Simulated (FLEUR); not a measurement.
## Energy of I along an even scaling of the cell

System: I (I4/mmm, 1 atom in the cell).
Method: Kohn-Sham DFT of a periodic cell, PBE, all-electron, no spin polarisation (FLEUR MaX-R8.1 (later development tree)).

The 7 runs differ only in the geometry, by an even scaling of the cell at fixed fractional positions. The structure derives from a Materials Project entry.

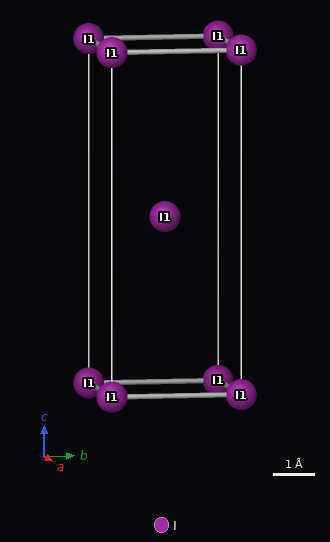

Figure 1. The structure of run 4 (ball-and-stick view of the cell 2 times as large as that of the calculation, set on its symmetry axes, seen slightly off an axis; atoms are numbered from 1 in the order of the input).

**Input of run 4**
```
<?xml version="1.0" encoding="UTF-8" standalone="no"?>
<fleurInput fleurInputVersion="0.39">
   <comment>
      I                                                                                                   
   </comment>
   <calculationSetup>
      <cutoffs Kmax="3.8" Gmax="11.8" GmaxXC="11.8" numbands="0"/>
      <scfLoop itmax="60" minDistance="0.00001" maxIterBroyd="15" imix="Anderson" alpha="0.05" precondParam="0.0" spinf="2.0" sdNocoIR="T"/>
      <coreElectrons ctail="T" frcor="F" kcrel="0" coretail_lmax="0"/>
      <xcFunctional name="pbe" relativisticCorrections="F"/>
      <magnetism jspins="1"/>
      <soc l_soc="F" theta="0.0" phi="0.0" spav="F"/>
      <expertModes spex="0" secvar="F"/>
      <geometryOptimization l_f="T" forcealpha="1.0" forcemix="BFGS" epsdisp="0.0005" epsforce="0.0002"/>
      <ldaU l_linMix="F" mixParam="0.05" spinf="1.0"/>
   </calculationSetup>
   <cell>
      <bzIntegration valenceElectrons="23.0" mode="hist" fermiSmearingEnergy="0.00183747">
         <kPointListSelection listName="default-1"/>
         <!-- k-points included here -->
         <xi:include xmlns:xi="http://www.w3.org/2001/XInclude" href="kpts.xml"> </xi:include>
      </bzIntegration>
      <!-- symmetry operations included here -->
      <xi:include xmlns:xi="http://www.w3.org/2001/XInclude" href="sym.xml"> </xi:include>
      <bulkLattice scale="1.0">
         <bravaisMatrix>
            <row-1>   -3.0565488585910172     3.0565488585910172     8.0593190940030777</row-1>
            <row-2>    3.0565488585910172    -3.0565488585910172     8.0593190940030777</row-2>
            <row-3>    3.0565488585910172     3.0565488585910172    -8.0593190940030777</row-3>
         </bravaisMatrix>
      </bulkLattice>
   </cell>
   <atomSpecies>
      <species name="Iodine (I)" element="I" atomicNumber="53">
         <mtSphere radius="2.66" gridPoints="879" logIncrement="0.015"/>
         <atomicCutoffs lmax="11" lnonsphr="8"/>
         <electronConfig flipSpins="F">
            <coreConfig>(1s1/2) (2s1/2) (2p1/2) (2p3/2) (3s1/2) (3p1/2) (3p3/2) (4s1/2) (3d3/2) (3d5/2)</coreConfig>
            <valenceConfig>(4p1/2) (4p3/2) (5s1/2) (4d3/2) (4d5/2) (5p1/2) (5p3/2)</valenceConfig>
            <stateOccupation state="(5p1/2)" spinUp="0.833333" spinDown="0.833333"/>
            <stateOccupation state="(5p3/2)" spinUp="1.666667" spinDown="1.666667"/>
         </electronConfig>
         <energyParameters s="5" p="5" d="5" f="4"/>
         <lo type="SCLO" l="1" n="4" eDeriv="0"/>
         <lo type="SCLO" l="1" n="4" eDeriv="1"/>
         <lo type="SCLO" l="2" n="4" eDeriv="0"/>
         <lo type="SCLO" l="2" n="4" eDeriv="1"/>
         <lo type="SCLO" l="0" n="5" eDeriv="2"/>
         <lo type="SCLO" l="3" n="4" eDeriv="2"/>
      </species>
   </atomSpecies>
   <atomGroups>
      <atomGroup species="Iodine (I)">
         <relPos label="                   1">.0000000000 .0000000000 .0000000000</relPos>
         <force calculate="T" relaxXYZ="TTT"/>
      </atomGroup>
   </atomGroups>
   <output dos="F" band="F" slice="F">
      <checks vchk="F" cdinf="F"/>
      <bandDOS minEnergy="-.5*Htr" maxEnergy="0.5*Htr" sigma="0.015" storeEVData="T"/>
      <vacuumDOS vacdos="F" integ="F" star="F" nstars="0" locx1="0.0" locy1="0.0" locx2="0.0" locy2="0.0" nstm="0" tworkf="0.0"/>
      <unfoldingBand unfoldBand="F" supercellX="1" supercellY="1" supercellZ="1"/>
      <plotting iplot="0" polar="F">
         <plot TwoD="T" vec1="  1.0  0.0  0.0" vec2="  0.0  1.0  0.0" vec3="  0.0  0.0  1.0" zero="  0.0  0.0  0.0" file="plot"/>
      </plotting>
      <chargeDensitySlicing numkpt="0" minEigenval="0.0" maxEigenval="0.0" nnne="0" pallst="F"/>
      <specialOutput eonly="F"/>
      <moessbauerParams electricFieldGradient="T" isomerShift="T" coreHyperfine="T" valenceHyperfine="T"/>
      <magneticCircularDichroism mcd="F" energyLo="-10.0" energyUp="0.0"/>
   </output>
  <!-- We include the file relax.xml here to enable relaxations (see documentation) -->
  <xi:include xmlns:xi="http://www.w3.org/2001/XInclude" href="relax.xml"> <xi:fallback/> </xi:include>
</fleurInput>
```

Command:
```bash
inpgen -f crystal.txt -profile fastHighL; fleur_MPI
```

Run 6 has the same physical settings and fractional positions; its lattice vectors (Å) are:
```
  -1.638741    1.638741    4.320930
   1.638741   -1.638741    4.320930
   1.638741    1.638741   -4.320930
```

**Results, with one run withheld**

| run | volume per atom (Å³) | free energy per atom, from the lowest run given (meV) |
| --- | --- | --- |
| 1 | 41.952 | 15.63 |
| 2 | 42.845 | 7.22 |
| 3 | 43.737 | 2.15 |
| 4 | 44.630 | 0.00 |
| 5 | 45.522 | 0.42 |
| 6 | 46.415 | ? |
| 7 | 47.308 | 7.84 |

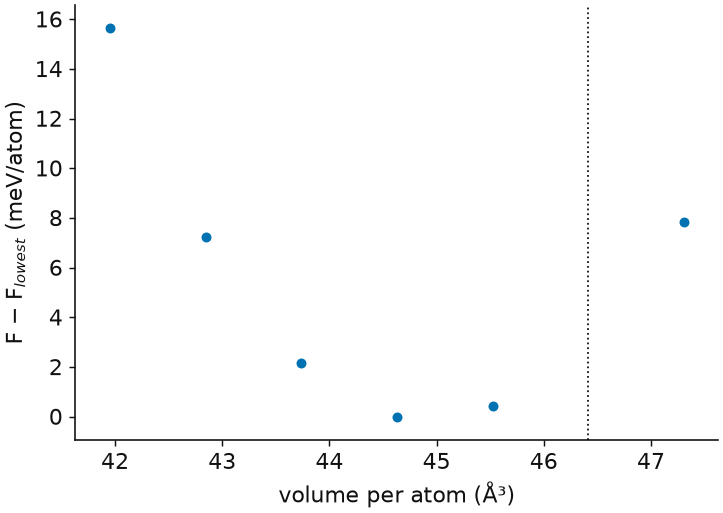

Figure 2. Free energy per atom of the runs given; the dotted line marks run 6.

Fit the runs given and predict run 6.

A cubic polynomial in V^(−2/3) (the Birch–Murnaghan form), fitted to the 6 runs given, misses them by under 0.01 meV per atom. With x = V^(−2/3) − 0.07990 Å⁻², it reads F = 0.51903 + 1723.9 x + 1.1479e+06 x² + 9.6226e+06 x³ (meV per atom). At run 6 it gives 3.13 meV per atom, and the run itself gives 3.14. The fit has its minimum at 44.915 Å³ per atom, where V d²F/dV² gives 22.4 GPa. Cell shape and fractional positions are held, so this is the stiffness under even scaling; the relaxed bulk modulus wasn't computed and can be far lower in a crystal of layers, chains or molecules like this one.

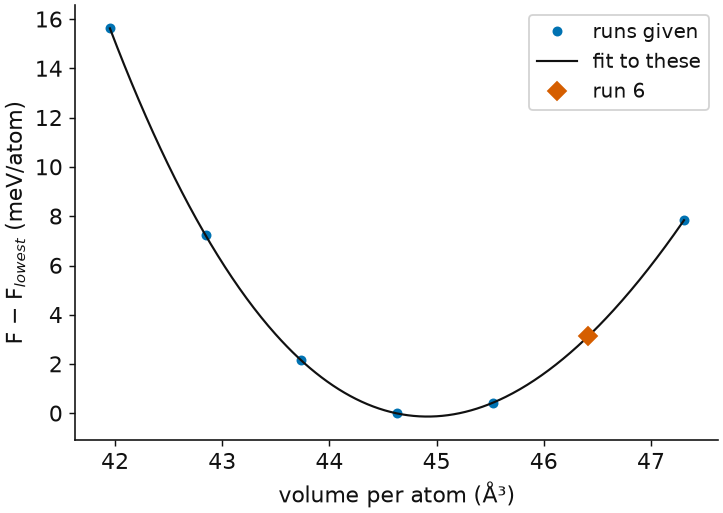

Figure 3. The fit and the withheld run.

**Output (run 6)**
```
Welcome to FLEUR        (www.flapw.de)
      MaX-Release 8.1          (www.max-centre.eu)

 ========== k-point set info ==========
 Selected k-point list: default-1
 k-point list type: mesh
 11 x 11 x 11
 Number of k points: 126

 ------------Calculation Setup---------------------------
 Number of MPI-tasks      :            1
 Number of PE/node        :            1
 Number of OMP-threads    :            1
 Most efficient MPI parallelization for:
           1           2           3           6           7           9          14          18          21          42          63         126
 Additional eigenvalue parallelization possible
 Number of basis functions:          344
 Approximate size of matrices (H+S) per k-point:         0.002 GB
 --------------------------------------------------------

 Iteration:     1   Distance:       4.66490732 me/bohr^3

 Iteration:     2   Distance:       4.37903113 me/bohr^3

 Iteration:     3   Distance:       0.92747619 me/bohr^3

 Iteration:     4   Distance:       0.13695110 me/bohr^3

 Iteration:     5   Distance:       0.12664015 me/bohr^3

 Iteration:     6   Distance:       0.01726103 me/bohr^3

 Iteration:     7   Distance:       0.00250418 me/bohr^3

 Iteration:     8   Distance:       0.00228585 me/bohr^3

 Iteration:     9   Distance:       0.00019267 me/bohr^3

 Iteration:    10   Distance:       0.00002804 me/bohr^3

 Iteration:    11   Distance:       0.00002210 me/bohr^3

 Iteration:    12   Distance:       0.00000165 me/bohr^3

 ********************************************************************
 Run finished successfully
 Stop message:
   all done
 ********************************************************************
```

Notes: The cell holds an odd number of electrons but the run has no spin polarisation, so it comes out as a metal.

Wall time of the runs: PBE equation of state (6 runs), 47 to 58 s each; PBE single point, 1.7 min. They ran on one thread of Arm Neoverse V1. This isn't a like-for-like benchmark. The hosts were shared with other jobs, which can slow a run.
